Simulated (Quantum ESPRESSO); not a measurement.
# Al L₃-edge XANES of Dy3AlC (Pm-3m)

Aim: the near-edge shape at the Al L₃ edge of Dy3AlC (Pm-3m), and what the core hole does to it.

Program: Quantum ESPRESSO 7.5. Level of theory: X-ray absorption near-edge structure, plane-wave PAW LDA, one-electron final states by a Lanczos continued fraction, without spin-orbit coupling. Results are calculated unless marked as measured.

### Step 1. Starting point

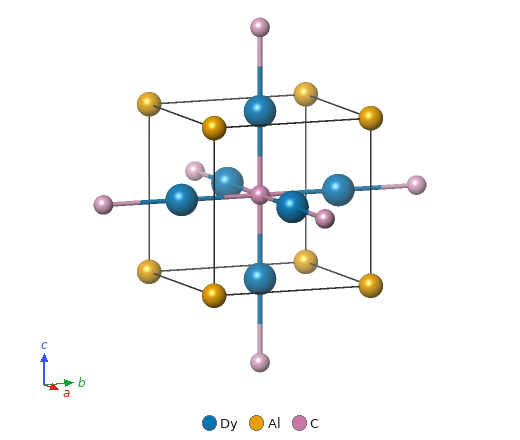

The starting structure, seen slightly off an axis (dysprosium blue, aluminium orange, carbon pink). Some periodic images of atoms are drawn too.

As a file:

```cif
data_structure
_symmetry_space_group_name_H-M 'P 1'
_symmetry_Int_Tables_number 1
_cell_length_a 4.8703
_cell_length_b 4.8703
_cell_length_c 4.8703
_cell_angle_alpha 90.000
_cell_angle_beta 90.000
_cell_angle_gamma 90.000
_cell_volume 115.52
loop_
_atom_site_label
_atom_site_type_symbol
_atom_site_fract_x
_atom_site_fract_y
_atom_site_fract_z
_atom_site_occupancy
Dy1 Dy 0.50000 0.50000 0.00000 1
Dy2 Dy 0.50000 0.00000 0.50000 1
Dy3 Dy 0.00000 0.50000 0.50000 1
Al4 Al 0.00000 0.00000 0.00000 1
C5 C 0.50000 0.50000 0.50000 1
```

### Step 2. The field without a hole

The ground state comes first: it tells whether the system has a gap, which decides how the excited electron is treated.

The PAW data sets are made with ld1.x, with reconstruction data.

Contents of scf.in:

```
&control
   calculation='scf', prefix='x', pseudo_dir='../pp', outdir='tmp', tprnfor=.true.
/
&system
   ibrav=0, nat=5, ntyp=3, nbnd=24
   ecutwfc=40, ecutrho=400
   occupations='smearing', smearing='mv', degauss=0.015
/
&electrons
   conv_thr=5.0e-08, electron_maxstep=120
   mixing_beta=0.5
/
ATOMIC_SPECIES
Dy 1.0 Dy.lda-spdn-kjpaw.UPF
Al3 1.0 Al.lda-n-kjpaw.UPF
C 1.0 C.lda-n-kjpaw.UPF
CELL_PARAMETERS angstrom
  4.87033250 0.00000000 0.00000000
  0.00000000 4.87033250 0.00000000
  0.00000000 0.00000000 4.87033250
ATOMIC_POSITIONS crystal
Dy   0.50000000 0.50000000 0.00000000
Dy   0.50000000 0.00000000 0.50000000
Dy   0.00000000 0.50000000 0.50000000
Al3  0.00000000 0.00000000 0.00000000
C    0.50000000 0.50000000 0.50000000
K_POINTS automatic
6 6 6 0 0 0
```

Run with:

```console
$ OMP_NUM_THREADS=1 mpirun --oversubscribe --bind-to none -np 4 pw.x -nk 4 -in scf.in > scf.out
```

Log:

```text
     [... banner and references ...]
using ibrav=0 with symmetry is DISCOURAGED, use correct ibrav instead

     G-vector sticks info
     --------------------

     Using Slab Decomposition

     bravais-lattice index     =            0
     lattice parameter (alat)  =       9.2036  a.u.
     unit-cell volume          =     779.6011 (a.u.)^3
     number of atoms/cell      =            5
     number of atomic types    =            3
     number of electrons       =        40.00
     number of Kohn-Sham states=           24
     kinetic-energy cutoff     =      40.0000  Ry
     charge density cutoff     =     400.0000  Ry
     scf convergence threshold =      5.0E-08
     mixing beta               =       0.5000
     number of iterations used =            8  plain     mixing
     Exchange-correlation= SLA  PZ   NOGX NOGC
                           (   1   1   0   0   0   0   0)

     celldm(1)=   9.203595  celldm(2)=   0.000000  celldm(3)=   0.000000
     celldm(4)=   0.000000  celldm(5)=   0.000000  celldm(6)=   0.000000

     crystal axes: (cart. coord. in units of alat)
               a(1) = (   1.000000   0.000000   0.000000 )
               a(2) = (   0.000000   1.000000   0.000000 )
               a(3) = (   0.000000   0.000000   1.000000 )

     reciprocal axes: (cart. coord. in units 2 pi/alat)
               b(1) = (  1.000000  0.000000  0.000000 )
               b(2) = (  0.000000  1.000000  0.000000 )
               b(3) = (  0.000000  0.000000  1.000000 )

     PseudoPot. #1 for Dy:     Pseudo is Projector augmented-wave + core cor, Zval = 11.0

     PseudoPot. #2 for Al:     Pseudo is Projector augmented-wave + core cor, Zval =  3.0

     ../pp/C.lda-n-kjpaw.UPF
     Pseudo is Projector augmented-wave + core cor, Zval =  4.0
     Shape of augmentation charge: PSQ
     Using radial grid of 1073 points,  4 beta functions with:
                l(1) =   0
                l(2) =   0
                l(3) =   1
                l(4) =   1
     Q(r) pseudized with 0 coefficients

     atomic species   valence    mass     pseudopotential
     Dy               11.00     1.00000     Dy( 1.00)
     Al3               3.00     1.00000     Al( 1.00)
     C                 4.00     1.00000     C ( 1.00)

     48 Sym. Ops., with inversion, found

   Cartesian axes

     site n.     atom                  positions (alat units)
         1        Dy     tau(   1) = (   0.5000000   0.5000000   0.0000000  )
         2        Dy     tau(   2) = (   0.5000000   0.0000000   0.5000000  )
         3        Dy     tau(   3) = (   0.0000000   0.5000000   0.5000000  )
         4        Al3    tau(   4) = (   0.0000000   0.0000000   0.0000000  )
         5        C      tau(   5) = (   0.5000000   0.5000000   0.5000000  )

     number of k points=    20  Marzari-Vanderbilt smearing, width (Ry)=  0.0150
                       cart. coord. in units 2pi/alat
        k(    1) = (   0.0000000   0.0000000   0.0000000), wk =   0.0092593
        k(    2) = (   0.0000000   0.0000000   0.1666667), wk =   0.0555556
        k(    3) = (   0.0000000   0.0000000   0.3333333), wk =   0.0555556
        k(    4) = (   0.0000000   0.0000000  -0.5000000), wk =   0.0277778
        k(    5) = (   0.0000000   0.1666667   0.1666667), wk =   0.1111111
[...]
k(   18) = (   0.3333333   0.3333333  -0.5000000), wk =   0.1111111
        k(   19) = (   0.3333333  -0.5000000  -0.5000000), wk =   0.0555556
        k(   20) = (  -0.5000000  -0.5000000  -0.5000000), wk =   0.0092593

     Dense  grid:   105591 G-vectors     FFT dimensions: (  60,  60,  60)

     Smooth grid:    26745 G-vectors     FFT dimensions: (  40,  40,  40)

     Initial potential from superposition of free atoms

     starting charge      39.9479, renormalised to      40.0000
     Starting wfcs are   47 randomized atomic wfcs
     Checking if some PAW data can be deallocated...

[...]
ethr =  5.38E-05,  avg # of iterations =  5.4

     total energy              =   -1770.03400493 Ry
     estimated scf accuracy    <       0.18933058 Ry

[...]
total energy              =   -1770.04552781 Ry
[...]
iteration # 11     ecut=    40.00 Ry     beta= 0.50
     Davidson diagonalization with overlap
     ethr =  2.17E-09,  avg # of iterations =  5.3

     total energy              =   -1770.04553040 Ry
     estimated scf accuracy    <       0.00000021 Ry

     iteration # 12     ecut=    40.00 Ry     beta= 0.50
     Davidson diagonalization with overlap
     ethr =  5.22E-10,  avg # of iterations =  1.8

     total energy              =   -1770.04553038 Ry
     estimated scf accuracy    <       0.00000007 Ry

     iteration # 13     ecut=    40.00 Ry     beta= 0.50
     Davidson diagonalization with overlap
     ethr =  1.65E-10,  avg # of iterations =  3.8

     End of self-consistent calculation

          k = 0.0000 0.0000 0.0000 (  3287 PWs)   bands (ev):

   -37.5558 -37.4708 -37.4708 -13.6817 -13.6817 -13.6817 -13.3225 -13.3225
   -13.3225 -13.0369 -13.0369 -13.0369  -0.5225   3.8207   8.5913   8.5913
     9.1174   9.1174   9.1174   9.1872   9.1872   9.1872  11.2098  11.2098

          k = 0.0000 0.0000 0.1667 (  3323 PWs)   bands (ev):

   -37.5508 -37.4759 -37.4708 -13.6582 -13.6582 -13.6484 -13.3307 -13.3307
   -13.3259 -13.0883 -13.0544 -13.0544  -0.3415   3.9982   7.9884   8.8506
[...]
k = 0.0000 0.0000 0.3333 (  3354 PWs)   bands (ev):

[...]
k = 0.0000 0.0000-0.5000 (  3362 PWs)   bands (ev):

[...]
k = 0.0000 0.1667 0.1667 (  3327 PWs)   bands (ev):

[...]
k = 0.0000 0.1667 0.3333 (  3339 PWs)   bands (ev):

[...]
k = 0.0000 0.1667-0.5000 (  3340 PWs)   bands (ev):

[...]
k = 0.0000 0.3333 0.3333 (  3321 PWs)   bands (ev):

[...]
k = 0.0000 0.3333-0.5000 (  3332 PWs)   bands (ev):

[...]
k = 0.0000-0.5000-0.5000 (  3348 PWs)   bands (ev):

[...]
k = 0.1667 0.1667 0.1667 (  3320 PWs)   bands (ev):

[...]
k = 0.1667 0.1667 0.3333 (  3320 PWs)   bands (ev):

[...]
k = 0.1667 0.1667-0.5000 (  3342 PWs)   bands (ev):

[...]
k = 0.1667 0.3333 0.3333 (  3329 PWs)   bands (ev):

[...]
k = 0.1667 0.3333-0.5000 (  3338 PWs)   bands (ev):

[...]
k = 0.1667-0.5000-0.5000 (  3304 PWs)   bands (ev):

[...]
k = 0.3333 0.3333 0.3333 (  3314 PWs)   bands (ev):

[...]
k = 0.3333 0.3333-0.5000 (  3330 PWs)   bands (ev):

[...]
k = 0.3333-0.5000-0.5000 (  3316 PWs)   bands (ev):

[...]
k =-0.5000-0.5000-0.5000 (  3328 PWs)   bands (ev):

   -37.4988 -37.4988 -37.4988 -13.9811 -13.6488 -13.6488 -13.6488 -13.1215
   -13.1215 -13.1215 -12.9725 -12.9725   2.0056   5.0120   5.7055   5.7055
     5.7055   9.2261   9.2261   9.2261  10.5512  10.5512  10.5512  11.4662

     the Fermi energy is     9.2063 ev

!    total energy              =   -1770.04553040 Ry
     total all-electron energy =    -73455.919251 Ry
     estimated scf accuracy    <          8.6E-09 Ry
     smearing contrib. (-TS)   =       0.00371147 Ry
     internal energy E=F+TS    =   -1770.04924186 Ry

     The total energy is F=E-TS. E is the sum of the following terms:
     one-electron contribution =     -59.23566045 Ry
     hartree contribution      =      46.81426900 Ry
     xc contribution           =    -190.91179165 Ry
     ewald contribution        =    -182.93873093 Ry
     one-center paw contrib.   =   -1383.77732783 Ry

     convergence has been achieved in  13 iterations

     Forces acting on atoms (cartesian axes, Ry/au):

     atom    1 type  1   force =     0.00000000    0.00000000    0.00000000
     atom    2 type  1   force =     0.00000000    0.00000000    0.00000000
     atom    3 type  1   force =     0.00000000    0.00000000    0.00000000
     atom    4 type  2   force =     0.00000000    0.00000000    0.00000000
     atom    5 type  3   force =     0.00000000    0.00000000    0.00000000

     Total force =     0.000000     Total SCF correction =     0.000000

     XML data file, charge density, pseudopotentials, collected wavefunctions

=------------------------------------------------------------------------------=
   JOB DONE.
=------------------------------------------------------------------------------=
```

Wall time 9.4 s (4 MPI ranks of AMD EPYC 9R45, shared host); peak memory 0.19 GiB; 37 s of CPU time.

Absorbing atoms carry a label of their own (element plus a letter or digit), as the spectrum program needs them as separate species.

The mesh shows no gap, so the system is treated as a metal and the core electron is put at the Fermi level (neutral cell).

### Step 3. Spectrum without a core hole, Al atom 4

This cheap baseline ignores the attraction of the hole: it shows the absorber's empty states as they are in the ground state.

The absorber has 12 Dy at 3.44 Å (cuboctahedral, site symmetry m-3m).

Contents of xspectra.in:

```
&input_xspectra
   calculation='xanes_dipole', edge='L3'
   prefix='x', outdir='tmp', xiabs=2, xe0=9.2063
   xonly_plot=.false., x_save_file='xanes.sav'
   xniter=3000, xcheck_conv=20, xerror=0.005
   xcoordcrys=.false., xepsilon(1)=1, xepsilon(2)=0, xepsilon(3)=0
/
&plot
   xnepoint=413, xemin=-10, xemax=45, terminator=.true., cut_occ_states=.true.
   xgamma=0.4
/
&pseudos
   filecore='../Al.wfc'
/
&cut_occ
   cut_desmooth=0.1, cut_stepl=0.05, cut_stepu=0.05, cut_ierror=1e-5
/
6 6 6 0 0 0
```

Run with:

```console
$ OMP_NUM_THREADS=1 mpirun --oversubscribe --bind-to none -np 4 xspectra.x -nk 4 -in xspectra.in > xspectra.out
```

Log:

```text
     [... banner and references ...]
Reading input_file

     calculation: xanes_dipole

     xepsilon  [cartesian coordinates]:   1.000000   0.000000   0.000000

     xonly_plot: FALSE
        => complete calculation: Lanczos + spectrum plot

     filecore (core-wavefunction file): ../Al.wfc

     main plot parameters:
        cut_occ_states: TRUE
        gamma_mode:  constant
        -> using xgamma [eV]:  0.40
        xemin [eV]: -10.00
        xemax [eV]:  45.00
        xnepoint:  413
        xe0 [eV]:   9.206300 (energy zero read in input file)

[...]
Results of STEP 1 successfully written in x_save_file
     x_save_file name:
     ->  xanes.sav
     x_save_file version:  2

     ... End STEP 1 ...

     ... Begin STEP 2 ...

     The spectrum is calculated using the following parameters:
        xe0 [eV]:    9.2063
        the occupied states are elimintate from the spectrum
        xemin [eV]: -10.00
        xemax [eV]:  45.00
        xnepoint:  413
        constant broadening parameter [eV]:    0.400
        Core level energy [eV]:  -72.50
         (from electron binding energy of neutral atoms in X-ray data booklet)

     Cross-section successfully written in xanes.dat

     ... End STEP 2 ...

                                END JOB XSpectra
```

Run time: 52 s. Hardware: 4 MPI ranks; peak memory 0.16 GiB.

The Al L₃ spectrum, Al atom 4, no core hole (energy from the energy zero of the input (xe0, at the border of filled and empty states); intensity scaled to a mean of 1 over the first 20 eV; the points at xe0, where the cut of filled states can leave a spike, are interpolated):

```tsv
E (eV)	intensity
-2.0	0.06
-0.5	0.15
1.0	0.72
2.5	1.37
4.0	2.07
5.5	1.49
7.0	1.76
8.5	1.07
10.0	1.01
11.5	0.87
13.0	0.59
14.5	0.61
16.0	0.56
17.5	0.65
19.0	0.47
20.5	0.48
22.0	0.58
23.5	0.48
25.0	0.49
26.5	0.54
28.0	0.49
29.5	0.47
31.0	0.43
```

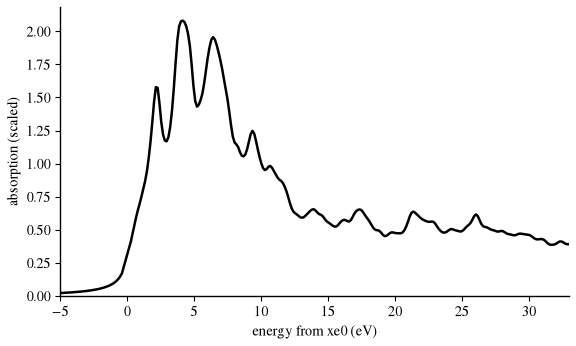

The Al L₃ edge, Al atom 4, no core hole: main maxima at 2.1, 4.2 and 6.4 eV.

Main maxima below 24 eV (height): 2.1 eV (1.58), 4.2 eV (2.08), 6.4 eV (1.96), 9.4 eV (1.25), 13.9 eV (0.66) and 17.4 eV (0.65). At an L edge the dipole rule allows s and d final states: the first features are the absorber's empty s states, and d weight takes over some eV higher.

### Step 4. Another broadening

The final state's lifetime shortens with energy, so measured features broaden above the edge; the saved Lanczos coefficients are redrawn with a width that grows.

Contents of xspectra_plot.in:

```
&input_xspectra
   calculation='xanes_dipole', edge='L3'
   prefix='x', outdir='tmp', xiabs=2, xe0=9.2063
   xonly_plot=.true., x_save_file='xanes.sav'
   xniter=3000, xcheck_conv=20, xerror=0.005
   xcoordcrys=.false., xepsilon(1)=1, xepsilon(2)=0, xepsilon(3)=0
/
&plot
   xnepoint=413, xemin=-10, xemax=45, terminator=.true., cut_occ_states=.true.
   gamma_mode='variable', gamma_energy(1)=4, gamma_energy(2)=25, gamma_value(1)=0.3, gamma_value(2)=2.5
/
&pseudos
   filecore='../Al.wfc'
/
&cut_occ
   cut_desmooth=0.1, cut_stepl=0.05, cut_stepu=0.05, cut_ierror=1e-5
/
6 6 6 0 0 0
```

Run with:

```console
$ OMP_NUM_THREADS=1 xspectra.x -in xspectra_plot.in > xspectra_plot.out
```

Log:

```text
     [... banner and references ...]
Reading input_file
     -------------------------------------------------------------------------

     calculation: xanes_dipole

     xonly_plot: TRUE
        => only the spectrum plot

     main plot parameters:
        cut_occ_states: TRUE
        gamma_mode:  variable
        -> first, constant up to point ( 4.00, 0.30) [eV]
        -> then, linear up to point (25.00, 2.50) [eV]
        -> finally, constant up to xemax
        xemin [eV]: -10.00
        xemax [eV]:  45.00
        xnepoint:  413
[...]
xemin [eV]: -10.00
        xemax [eV]:  45.00
        xnepoint:  413
        energy-dependent broadening parameter:
         -> first, constant up to point ( 4.00, 0.30) [eV]
         -> then, linear up to point (25.00, 2.50) [eV]
         -> finally, constant up to xemax
        Core level energy [eV]:  -72.50
         (from electron binding energy of neutral atoms in X-ray data booklet)

     Cross-section successfully written in xanes.dat

     -------------------------------------------------------------------------
                                END JOB XSpectra
     -------------------------------------------------------------------------
[key lines of the parts left out:]
Fermi level [eV]:   9.5604
```

It took 6.2 s on 1 MPI rank; peak memory 0.07 GiB.

With a Lorentzian half width 0.3 eV up to 4 eV, rising linearly to 2.5 eV at 25 eV, the maxima are 2.1 eV (1.76), 4.0 eV (2.18) and 6.4 eV (1.81).

### Step 5. Reference energy of the supercell

The photon energy needs a difference of total energies, so the cell and mesh of the coming hole run are first run without a hole.

Contents of scf.in:

```
&control
   calculation='scf', prefix='x', pseudo_dir='../pp', outdir='tmp', tprnfor=.true.
/
&system
   ibrav=0, nat=10, ntyp=3, nbnd=49
   ecutwfc=40, ecutrho=400
   occupations='smearing', smearing='mv', degauss=0.015
/
&electrons
   conv_thr=1.0e-07, electron_maxstep=120
   mixing_beta=0.5
/
ATOMIC_SPECIES
Dy 1.0 Dy.lda-spdn-kjpaw.UPF
Al 1.0 Al.lda-n-kjpaw.UPF
C 1.0 C.lda-n-kjpaw.UPF
CELL_PARAMETERS angstrom
  4.87033250 0.00000000 4.87033250
  0.00000000 4.87033250 4.87033250
  0.00000000 -4.87033250 4.87033250
ATOMIC_POSITIONS crystal
Dy   0.50000000 0.00000000 0.50000000
Dy   0.50000000 0.50000000 0.00000000
Dy   0.50000000 0.00000000 0.00000000
Dy   0.50000000 0.50000000 0.50000000
Dy   0.00000000 0.50000000 0.00000000
Dy   0.00000000 0.00000000 0.50000000
Al   0.00000000 0.00000000 0.00000000
Al   0.00000000 0.50000000 0.50000000
C    0.50000000 0.25000000 0.75000000
C    0.50000000 0.75000000 0.25000000
K_POINTS automatic
5 5 5 0 0 0
```

Run with:

```console
$ OMP_NUM_THREADS=1 mpirun --oversubscribe --bind-to none -np 4 pw.x -nk 4 -in scf.in > scf.out
```

Log:

```text
     [... banner and references ...]
[banner, memory and clock lines left out]
Found identity + (  0.0000 -0.5000  0.5000) symmetry
     This is a supercell, fractional translations are disabled
     using ibrav=0 with symmetry is DISCOURAGED, use correct ibrav instead

     G-vector sticks info

     bravais-lattice index     =            0
     lattice parameter (alat)  =      13.0158  a.u.
     unit-cell volume          =    1559.2022 (a.u.)^3
[...]
atom    1 type  1   force =    -0.00000000   -0.00000000    0.00000000
     atom    2 type  1   force =     0.00000000    0.00000000   -0.00000000
     atom    3 type  1   force =     0.00000000    0.00000000   -0.00000000
[...]
atom    9 type  3   force =     0.00000000    0.00000000   -0.00000000
     atom   10 type  3   force =    -0.00000000    0.00000000    0.00000000

     Total force =     0.000000     Total SCF correction =     0.000000

     XML data file, charge density, pseudopotentials, collected wavefunctions
[key lines of the parts left out:]
!    total energy              =   -3540.09076406 Ry
the Fermi energy is     9.1834 ev
convergence has been achieved in  13 iterations
```

The job ended after 23 s (4 MPI ranks; peak memory 0.37 GiB).

Reference energy: -1998837.387 eV with the cores included.

(Continued in part 2 of 4.)

[Banner, clock and machine lines of the logs are left out without a mark of their own.]

[Logs are printed without paths, hosts, clocks, repeated set-up lines and the standing remarks that a program may print on its own settings, such as how far it seeks lower states.]

[Hosts, paths, dates, database ids (printed as entryN), source tags and the programs' standing remarks are cut or masked in the printed files.]

[Lists of maxima count a maximum above −3 eV only where it reaches 4 % of the highest in the window and stands out from its surroundings by 2 % of it (1.5 % where it reaches 55 %); shoulders and weaker maxima are passed over, and of the rest the first, up to two pre-edge ones and the few strongest are named.]
